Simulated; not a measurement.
## Sr_Si in Si3N4 (P6_3/m), charge +1

One charge state (+1) of a substitutional impurity in Si3N4 (P6_3/m), run in a cell of 126 host atoms with 1 Si taken out and 1 Sr put in.

Method: plane-wave PAW DFT, PBEsol; relaxation and single points of a defect supercell at fixed charge in a uniform background.

### Step 1. Set-up

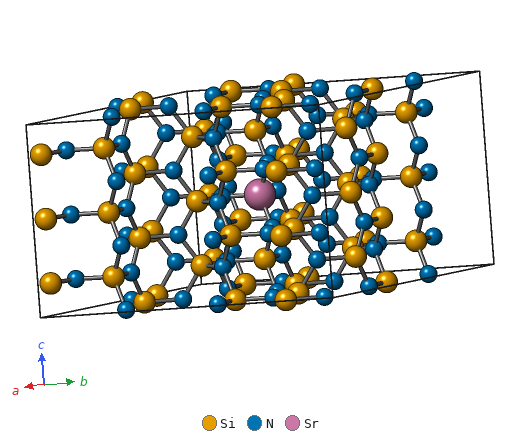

Start, viewed slightly off an axis; silicon orange, nitrogen blue, strontium pink. Some periodic images of atoms are drawn too.

The cell holds 126 atoms: 53 Si, 72 N and 1 Sr. Its edges and angles: a = 13.206 Å, b = 13.206 Å, c = 8.731 Å, α = 90.0°, β = 90.0°, γ = 120.0°. It derives from Si3N4 (space group P6_3/m). Nearest the centre at fractional (0.353, 0.473, 0.583): Sr44 at 0.00 Å, N62 at 1.73 Å, N113 at 1.74 Å, N71 at 1.74 Å, N67 at 1.74 Å, Si86 at 2.91 Å, Si2 at 2.91 Å, Si56 at 3.00 Å. The cell carries charge +1.

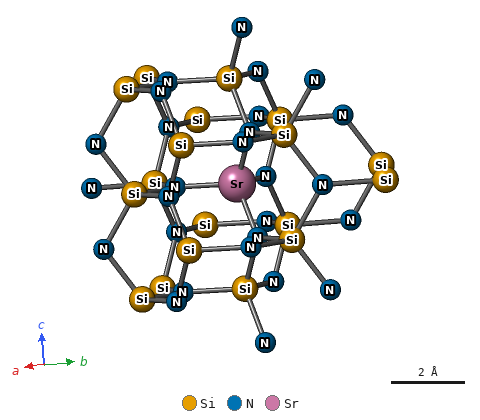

The atoms within 5 Å of the centre.

Screening for the image-charge correction: ε∞ = (4.29, 4.29, 4.37), ε0 = (8.29, 8.29, 8.25), from a response run on this crystal (DFPT, PBEsol) at that run's own cell.

The cell's shortest repeat is 8.7 Å.

The total moment is held at 3 μB.

### Step 2. Relaxing the atoms, PBEsol

Random displacements of about 0.05 Å break the site symmetry at the start, so that the relaxation can reach a distorted minimum if there is one. Forces are taken at one point at (¼, ¼, ¼). The cell holds 1 electron fewer than the neutral one, with a uniform background that keeps it neutral on the whole. The moment is locked at 3 μB to get this spin state; other moments, where tried, are runs of their own.

qp1_M3.relax/input.yaml reads:

```yaml
crystal:
  lattice:
    - [11.43668588, 6.60297367, 0.0]
    - [-11.43668588, 6.60297367, 0.0]
    - [0.0, 0.0, 8.73076733]
  atoms:
    - { symbol: Si, position: [0.01950046, 0.80655545, 0.25] }
    - { symbol: Si, position: [0.3528338, 0.47322211, 0.25] }
    - { symbol: Si, position: [0.68616713, 0.13988878, 0.25] }
    - { symbol: Si, position: [0.21294502, 0.01950046, 0.08333333] }
    - { symbol: Si, position: [0.54627835, 0.68616713, 0.08333333] }
    - { symbol: Si, position: [0.87961168, 0.3528338, 0.08333333] }
    - { symbol: Si, position: [0.13988878, 0.45372165, 0.08333333] }
    - { symbol: Si, position: [0.47322211, 0.12038832, 0.08333333] }
    - { symbol: Si, position: [0.80655545, 0.78705498, 0.08333333] }
    - { symbol: Si, position: [0.19344455, 0.21294502, 0.25] }
    - { symbol: Si, position: [0.52677789, 0.87961168, 0.25] }
    - { symbol: Si, position: [0.86011122, 0.54627835, 0.25] }
    - { symbol: Si, position: [0.12038832, 0.6471662, 0.25] }
    - { symbol: Si, position: [0.45372165, 0.31383287, 0.25] }
    - { symbol: Si, position: [0.78705498, 0.98049954, 0.25] }
    - { symbol: Si, position: [0.31383287, 0.86011122, 0.08333333] }
    - { symbol: Si, position: [0.6471662, 0.52677789, 0.08333333] }
    - { symbol: Si, position: [0.98049954, 0.19344455, 0.08333333] }
    - { symbol: "N", position: [0.0, 0.66666667, 0.25] }
    - { symbol: "N", position: [0.33333333, 0.33333333, 0.25] }
    - { symbol: "N", position: [0.66666667, 0.0, 0.25] }
    - { symbol: "N", position: [0.0, 0.33333333, 0.08333333] }
    - { symbol: "N", position: [0.33333333, 0.0, 0.08333333] }
    - { symbol: "N", position: [0.66666667, 0.66666667, 0.08333333] }
    - { symbol: "N", position: [0.21345843, 0.45653274, 0.25] }
    - { symbol: "N", position: [0.54679176, 0.12319941, 0.25] }
    - { symbol: "N", position: [0.8801251, 0.78986608, 0.25] }
    - { symbol: "N", position: [0.09025902, 0.8801251, 0.08333333] }
    - { symbol: "N", position: [0.42359235, 0.54679176, 0.08333333] }
    - { symbol: "N", position: [0.75692569, 0.21345843, 0.08333333] }
    - { symbol: "N", position: [0.12319941, 0.57640765, 0.08333333] }
    - { symbol: "N", position: [0.45653274, 0.24307431, 0.08333333] }
    - { symbol: "N", position: [0.78986608, 0.90974098, 0.08333333] }
    - { symbol: "N", position: [0.21013392, 0.09025902, 0.25] }
    - { symbol: "N", position: [0.54346726, 0.75692569, 0.25] }
    - { symbol: "N", position: [0.87680059, 0.42359235, 0.25] }
    - { symbol: "N", position: [0.1198749, 0.21013392, 0.08333333] }
    - { symbol: "N", position: [0.45320824, 0.87680059, 0.08333333] }
    - { symbol: "N", position: [0.78654157, 0.54346726, 0.08333333] }
    - { symbol: "N", position: [0.24307431, 0.78654157, 0.25] }
    - { symbol: "N", position: [0.57640765, 0.45320824, 0.25] }
    - { symbol: "N", position: [0.90974098, 0.1198749, 0.25] }
    - { symbol: Si, position: [0.01950046, 0.80655545, 0.58333333] }
    - { symbol: Sr, position: [0.3528338, 0.47322211, 0.58333333] }
    - { symbol: Si, position: [0.68616713, 0.13988878, 0.58333333] }
    - { symbol: Si, position: [0.21294502, 0.01950046, 0.41666667] }
    - { symbol: Si, position: [0.54627835, 0.68616713, 0.41666667] }
    - { symbol: Si, position: [0.87961168, 0.3528338, 0.41666667] }
    - { symbol: Si, position: [0.13988878, 0.45372165, 0.41666667] }
    - { symbol: Si, position: [0.47322211, 0.12038832, 0.41666667] }
    - { symbol: Si, position: [0.80655545, 0.78705498, 0.41666667] }
    - { symbol: Si, position: [0.19344455, 0.21294502, 0.58333333] }
    - { symbol: Si, position: [0.52677789, 0.87961168, 0.58333333] }
    - { symbol: Si, position: [0.86011122, 0.54627835, 0.58333333] }
    - { symbol: Si, position: [0.12038832, 0.6471662, 0.58333333] }
    - { symbol: Si, position: [0.45372165, 0.31383287, 0.58333333] }
    - { symbol: Si, position: [0.78705498, 0.98049954, 0.58333333] }
    - { symbol: Si, position: [0.31383287, 0.86011122, 0.41666667] }
    - { symbol: Si, position: [0.6471662, 0.52677789, 0.41666667] }
    - { symbol: Si, position: [0.98049954, 0.19344455, 0.41666667] }
    - { symbol: "N", position: [0.0, 0.66666667, 0.58333333] }
    - { symbol: "N", position: [0.33333333, 0.33333333, 0.58333333] }
    - { symbol: "N", position: [0.66666667, 0.0, 0.58333333] }
    - { symbol: "N", position: [0.0, 0.33333333, 0.41666667] }
    - { symbol: "N", position: [0.33333333, 0.0, 0.41666667] }
    - { symbol: "N", position: [0.66666667, 0.66666667, 0.41666667] }
    - { symbol: "N", position: [0.21345843, 0.45653274, 0.58333333] }
    - { symbol: "N", position: [0.54679176, 0.12319941, 0.58333333] }
    - { symbol: "N", position: [0.8801251, 0.78986608, 0.58333333] }
    - { symbol: "N", position: [0.09025902, 0.8801251, 0.41666667] }
    - { symbol: "N", position: [0.42359235, 0.54679176, 0.41666667] }
    - { symbol: "N", position: [0.75692569, 0.21345843, 0.41666667] }
    - { symbol: "N", position: [0.12319941, 0.57640765, 0.41666667] }
    - { symbol: "N", position: [0.45653274, 0.24307431, 0.41666667] }
    - { symbol: "N", position: [0.78986608, 0.90974098, 0.41666667] }
    - { symbol: "N", position: [0.21013392, 0.09025902, 0.58333333] }
    - { symbol: "N", position: [0.54346726, 0.75692569, 0.58333333] }
    - { symbol: "N", position: [0.87680059, 0.42359235, 0.58333333] }
    - { symbol: "N", position: [0.1198749, 0.21013392, 0.41666667] }
    - { symbol: "N", position: [0.45320824, 0.87680059, 0.41666667] }
    - { symbol: "N", position: [0.78654157, 0.54346726, 0.41666667] }
    - { symbol: "N", position: [0.24307431, 0.78654157, 0.58333333] }
    - { symbol: "N", position: [0.57640765, 0.45320824, 0.58333333] }
    - { symbol: "N", position: [0.90974098, 0.1198749, 0.58333333] }
    - { symbol: Si, position: [0.01950046, 0.80655545, 0.91666667] }
    - { symbol: Si, position: [0.3528338, 0.47322211, 0.91666667] }
    - { symbol: Si, position: [0.68616713, 0.13988878, 0.91666667] }
    - { symbol: Si, position: [0.21294502, 0.01950046, 0.75] }
    - { symbol: Si, position: [0.54627835, 0.68616713, 0.75] }
    - { symbol: Si, position: [0.87961168, 0.3528338, 0.75] }
    - { symbol: Si, position: [0.13988878, 0.45372165, 0.75] }
    - { symbol: Si, position: [0.47322211, 0.12038832, 0.75] }
    - { symbol: Si, position: [0.80655545, 0.78705498, 0.75] }
    - { symbol: Si, position: [0.19344455, 0.21294502, 0.91666667] }
    - { symbol: Si, position: [0.52677789, 0.87961168, 0.91666667] }
    - { symbol: Si, position: [0.86011122, 0.54627835, 0.91666667] }
    - { symbol: Si, position: [0.12038832, 0.6471662, 0.91666667] }
    - { symbol: Si, position: [0.45372165, 0.31383287, 0.91666667] }
    - { symbol: Si, position: [0.78705498, 0.98049954, 0.91666667] }
    - { symbol: Si, position: [0.31383287, 0.86011122, 0.75] }
    - { symbol: Si, position: [0.6471662, 0.52677789, 0.75] }
    - { symbol: Si, position: [0.98049954, 0.19344455, 0.75] }
    - { symbol: "N", position: [0.0, 0.66666667, 0.91666667] }
    - { symbol: "N", position: [0.33333333, 0.33333333, 0.91666667] }
    - { symbol: "N", position: [0.66666667, 0.0, 0.91666667] }
    - { symbol: "N", position: [0.0, 0.33333333, 0.75] }
    - { symbol: "N", position: [0.33333333, 0.0, 0.75] }
    - { symbol: "N", position: [0.66666667, 0.66666667, 0.75] }
    - { symbol: "N", position: [0.21345843, 0.45653274, 0.91666667] }
    - { symbol: "N", position: [0.54679176, 0.12319941, 0.91666667] }
    - { symbol: "N", position: [0.8801251, 0.78986608, 0.91666667] }
    - { symbol: "N", position: [0.09025902, 0.8801251, 0.75] }
    - { symbol: "N", position: [0.42359235, 0.54679176, 0.75] }
    - { symbol: "N", position: [0.75692569, 0.21345843, 0.75] }
    - { symbol: "N", position: [0.12319941, 0.57640765, 0.75] }
    - { symbol: "N", position: [0.45653274, 0.24307431, 0.75] }
    - { symbol: "N", position: [0.78986608, 0.90974098, 0.75] }
    - { symbol: "N", position: [0.21013392, 0.09025902, 0.91666667] }
    - { symbol: "N", position: [0.54346726, 0.75692569, 0.91666667] }
    - { symbol: "N", position: [0.87680059, 0.42359235, 0.91666667] }
    - { symbol: "N", position: [0.1198749, 0.21013392, 0.75] }
    - { symbol: "N", position: [0.45320824, 0.87680059, 0.75] }
    - { symbol: "N", position: [0.78654157, 0.54346726, 0.75] }
    - { symbol: "N", position: [0.24307431, 0.78654157, 0.91666667] }
    - { symbol: "N", position: [0.57640765, 0.45320824, 0.91666667] }
    - { symbol: "N", position: [0.90974098, 0.1198749, 0.91666667] }
  host:
    repeats: [1, 1, 3]
    atoms:
      - { symbol: Si, position: [0.01950046, 0.80655545, 0.75] }
      - { symbol: Si, position: [0.3528338, 0.47322211, 0.75] }
      # ... 40 more atoms of the perfect host
total_charge: 1
basis:
  ecutwfc: 420
  xc_grid: 2
hamiltonian:
  xc: pbesol
  pseudopotentials: { kind: paw, paw: { folder: soft_1 }, xc_functional: pbe }
kpoints:
  mp_grid: { grid: [1, 1, 1], shift: [0.25, 0.25, 0.25] }
magnetization:
  spin_polarized: true
  initial_magnetization: 3
  spin_locking: { lock_magnetization: hard }
scf:
  occupations: { method: fixed }
  max_iter: 100
output:
  forces: true
  charged_corrections:
    epsilon: [4.29, 4.29, 4.37]
    static_epsilon: [8.29, 8.29, 8.25]
    defect_position: [0.352834, 0.473222, 0.583333]
relax:
  f_tol: 0.02
  max_steps: 80
  random_displacement: { amplitude: 0.05, seed: 3152 }
checkpoint:
  write: "../qp1_M3.relax.run"
  compress: false
  write_wavefunctions: true
  write_every: 100000
```

Command:

```bash
> dft run input.yaml --threads 4 --pin off --max-ram 15073MiB --backend cpu --events-out ev --progress --plain --runs-dir out
```

Numbers of over 12 decimals in the logs are rounded to 6 here.

Log:

```text
[... repeated set-up lines and file paths are left out, and long positions are rounded to six places ...]
Engine: dft, aarch64-unknown-linux-gnu
Pseudopotentials: kind: paw
Pseudopotential: Si, paw, valence charge 4, recommended cutoff 420 eV (normal), soft_1/Si.paw
Pseudopotential: N, paw, valence charge 5, recommended cutoff 420 eV (normal), soft_1/N.paw
Pseudopotential: Sr, paw, valence charge 10, recommended cutoff 420 eV (normal), soft_1/Sr.paw
Functional definition: PBEsol
  exchange = pbesol_x
  correlation = pbesol_c
Crystal: 126 atoms, lattice volume = 1318.628 Å³
Basis set: ecut = 420 eV, 25805 PW (Γ), exchange–correlation on 180×180×120 points (8 copies of the dense FFT grid, shifted against one another)
Bands: 418, of which v1, the nominal top of the filled ones, is band 291 counted from 1 (290 counted from 0)
Symmetry: 1 space group operations
k-points: 1
Non-local potential: Si, projectors of the file, l = 0: 2, l = 1: 2, l = 2: 1
Non-local potential: N, projectors of the file, l = 0: 2, l = 1: 2, l = 2: 1
Non-local potential: Sr, projectors of the file, l = 0: 3, l = 1: 2, l = 2: 2
PAW form: soft (Blöchl's): semilocal exchange-correlation on the pseudo side does not see the compensation charge
PAW frozen core: Si, regenerated for the run's functional, and the local potential with it (the file was generated under x = pbe(κ = 0.804, μ = 0.219515), c = pbe(β = 0.066725))
PAW frozen core: N, regenerated for the run's functional, and the local potential with it (the file was generated under x = pbe(κ = 0.804, μ = 0.219515), c = pbe(β = 0.066725))
PAW frozen core: Sr, regenerated for the run's functional, and the local potential with it (the file was generated under x = pbe(κ = 0.804, μ = 0.219515), c = pbe(β = 0.066725))
PAW one-centre angular grid: Si, 110 points (default); XC on 64 Gauss nodes
PAW one-centre angular grid: N, 110 points (default); XC on 64 Gauss nodes
PAW one-centre angular grid: Sr, 110 points (default); XC on 64 Gauss nodes
Initial density: superposition of atomic densities (chi_scale 0.1, normalization cell, long waves kept (reshape's long-wave potential 0.39 eV rms))
Starting moments: Σ|m| = 3 μB on 126 of 126 sites
Initial wavefunctions: pseudopotential atomic-orbital guess
Functional: x = pbesol(κ = 0.804, μ = 0.123457), c = pbesol(β = 0.046)
SCF iter   1: F=—  HF=-63934.335677 eV  |F-HF|=—  |Δ(HF+E_count)|=         —  Δρ=7.64e-2 (↑7.64e-2 ↓7.53e-2)  dr2=3.75e2  dr2_m=3.78e-1  M=3.000 μB ∫|m|=3.027 μB  β_m=0.30  ethr=3.10e-3  ⟨swp⟩=7.0  Hψ=4044  notcnv=0  defer=246
preconditioner: auto → Resta (q_TF=auto, 2.380 Å⁻¹)  ε∞=3.6  [insulator: Δε(μ)=0.028 eV  Ē_g=15.371 eV  n_scr=282 (ndim 8)  ℏωp=24.6 eV  f_vac=0.009  ε∞_Penn≈3.6]
spin=Collinear: Resta preconditioning applied to the charge; magnetization (m = ρ↑ − ρ↓) channel mixes plain (no charge-response kernel on spin).
SCF iter   2: F=—  HF=-63847.680566 eV  |F-HF|=—  |Δ(HF+E_count)|=    8.67e1  Δρ=3.98e-2 (↑3.98e-2 ↓3.90e-2)  dr2=1.08e2  dr2_m=1.59e-1  M=3.000 μB ∫|m|=3.162 μB  β_m=0.45  ethr=3.10e-3  ⟨swp⟩=4.0  Hψ=1460  notcnv=0  defer=249
SCF iter   3: F=—  HF=-63824.718492 eV  |F-HF|=—  |Δ(HF+E_count)|=    2.30e1  Δρ=2.38e-2 (↑1.51e-2 ↓2.38e-2)  dr2=2.14e1  dr2_m=8.45e-1  M=3.000 μB ∫|m|=3.331 μB  β_m=0.48  ethr=3.10e-3  ⟨swp⟩=6.0  Hψ=1777  notcnv=0  defer=246
SCF iter   4: F=—  HF=-63821.198609 eV  |F-HF|=—  |Δ(HF+E_count)|=    3.52e0  Δρ=1.21e-2 (↑9.90e-3 ↓1.21e-2)  dr2=3.96e0  dr2_m=3.60e-1  M=3.000 μB ∫|m|=3.254 μB  β_m=0.70  ethr=3.10e-3  ⟨swp⟩=3.0  Hψ=872  notcnv=0  defer=249
SCF iter   5: F=—  HF=-63821.034932 eV  |F-HF|=—  |Δ(HF+E_count)|=   1.64e-1  Δρ=7.96e-3 (↑2.51e-3 ↓7.96e-3)  dr2=3.58e0  dr2_m=1.62e-1  M=3.000 μB ∫|m|=3.099 μB  β_m=0.66  ethr=6.81e-4  ⟨swp⟩=6.0  Hψ=1473  notcnv=0  defer=249
[...]
Stability checked in part: among states of this total moment the steps that led to this state did not find it unstable. No probe was made; neither looks for a lower state of another moment (fixed_total_moment; see scf.lower_state_search)
Magnetization: 3.0000 μB (292.0000 up, 289.0000 down)
Absolute magnetization: 3.1888 μB (∫|ρ↑−ρ↓|, with the PAW one-centre terms)
Spin contamination: 0.0065 ħ² per cell (⟨S²⟩ above its minimum at these occupations)
Per-site moments (μB) at R_I (Å): [(0.000476242, 0.710354), (0.000528552, 0.685104), (0.000263354, 0.708326), [... 123 left out ...]
Free energy (F): -63834.899536 eV
Harris-Foulkes:  -63834.899536 eV  (|F-HF|=5.01e-9)
Internal energy: -63834.899536 eV  (E = F + TS)
E sigma→0 (E₀):  -63834.899536 eV
Fermi energy:    8.007729 (↑ 7.999270, ↓ 8.007729) eV
--- Per-component energies (eV) ---
  E_band       = 453.922352
  E_kinetic    = 12153.819918
  E_local      = -18765.772722  (includes V_loc(G=0)·N_el)
  E_nonlocal   = 3894.374440
  E_hartree    = 6524.444637
  E_xc         = -7490.267520
  E_vxc        = -8236.854230  (∫ρ·V_xc dr)
  E_paw        = -37938.542730  (= ΣΔE_a)
  E_vpaw       = -1640.599776  (= ΣTr[D̂ρ^β])
  E_aug_tail   = 0.064762  (compensation charges beyond the density's cutoff)
  E_ewald      = -22216.850500
  E_core_change = 3.830180  (= ΣΔE_core)
  E_smearing   = -0.000000  (= −TS)
  E_closure    = -0.000000  (closes the sum)
  E_deformation_potential = 16.496674  (in the stress; not in F)
  Σ components = -63834.899536   (vs F -63834.899536, Δ=0.00e0)
--- Forces (eV/Å), atoms counted from 1 ---
  atom   1  Si    -0.00044898     0.00189097     0.00019379
  atom   2  Si     0.00201196    -0.00290790    -0.00151382
  [... 41 atoms left out ...]
  atom  44  Sr    -0.01580824    -0.00301169    -0.00255632
  [... 2 atoms left out ...]
  atom  47  Si     0.00387044     0.00518875     0.00264844
  [... 4 atoms left out ...]
  atom  52  Si     0.00849703     0.00523249     0.00122471
  [... 3 atoms left out ...]
  atom  56  Si     0.00287817    -0.00727323     0.00178867
  [... 5 atoms left out ...]
  atom  62  N     -0.00818930    -0.00139997    -0.00054653
  [... 4 atoms left out ...]
  atom  67  N      0.00120408    -0.00042228     0.00130121
  [... 3 atoms left out ...]
  atom  71  N     -0.00738419    -0.00441525    -0.00102114
  [... 14 atoms left out ...]
  atom  86  Si    -0.00148885     0.00383635    -0.00326165
  [... 26 atoms left out ...]
  atom 113  N      0.00234388    -0.00929874    -0.00440161
  [... 13 atoms left out ...]
  max |Σ_I F_I| component: 6.53e-5 eV/Å
--- Charged-cell corrections in eV (Makov–Payne, q = +1.000 e, ε = [8.290, 8.290, 8.250]) ---
  F (periodic)     = -63834.899536  (uncorrected; the corrections below are reported, never added to it)
  E_corr1          = +0.218289  (monopole, q²α_M/2ε̄L, of the cell on which ε is isotropic)
  F Makov-Payne    = -63834.681246  (F + E_corr1; no measured alignment; for a localised charge, not one spread in a band: unchecked)
  no potential alignment in this run, which stands beside a crystal: run the host's input off dft write-host-input, and read the two finished runs by dft place-levels (neither reads a slab, a wire or a sheet, whose cell leaves a vacuum)
--- Band table (eV) ---
  k-point 0 ↑: bands = ["-23.8348", "-9.8208", "-9.6759", "-9.5652", [... 410 left out ...] "17.2556", "17.2881", "17.3065", "17.3418"]
  k-point 0 ↓: bands = ["-23.7631", "-9.7837", "-9.6454", "-9.5263", [... 410 left out ...] "17.2717", "17.3038", "17.3230", "17.3564"]
--- Relaxed structure (10 steps of the walk, 10 accepted, 0 SCFs on fresh bases) ---
  F+E_penalty+E_count = -63834.89953595 eV   max|allowed force component| = 1.581e-2 eV/Å
  atoms:
    - { symbol: Si, position: [0.018253, 0.805443, 0.247885] }
    - { symbol: Si, position: [0.352400, 0.479900, 0.244472] }
    [... 41 atoms left out ...]
    - { symbol: Sr, position: [0.363024, 0.453948, 0.580500] }
    [... 2 atoms left out ...]
    - { symbol: Si, position: [0.556817, 0.698519, 0.412651] }
    [... 4 atoms left out ...]
    - { symbol: Si, position: [0.177661, 0.191119, 0.583968] }
    [... 3 atoms left out ...]
    - { symbol: Si, position: [0.466243, 0.302574, 0.583967] }
    [... 5 atoms left out ...]
    - { symbol: N, position: [0.324353, 0.270102, 0.584652] }
    [... 4 atoms left out ...]
    - { symbol: N, position: [0.188842, 0.450858, 0.583220] }
    [... 3 atoms left out ...]
    - { symbol: N, position: [0.434155, 0.572540, 0.380812] }
    [... 14 atoms left out ...]
    - { symbol: Si, position: [0.352692, 0.479529, 0.920187] }
    [... 26 atoms left out ...]
    - { symbol: N, position: [0.435437, 0.569294, 0.782930] }
    [... 13 atoms left out ...]
[key lines of the parts left out:]
SCF converged after 9 iterations
```

Run time: 15 min. Hardware: 4 threads of Arm Neoverse V1, shared host; peak memory 5.6 GiB; 57 min of CPU time.

(Part 1 of 2 ends here.)

[Logs are printed without paths, hosts, clocks, repeated set-up lines and the standing remarks that a program may print on its own settings, such as how far it seeks lower states.]

[Hosts, paths, dates, database ids (printed as entryN), source tags and the programs' standing remarks are cut or masked in the printed files.]

[A defect's name tells the site on which it was built; relaxed atoms can leave that site.]

[For some hosts the program warned that the k-mesh of the response run may be too coarse for force constants and the static dielectric constant; such warnings are not shown here.]
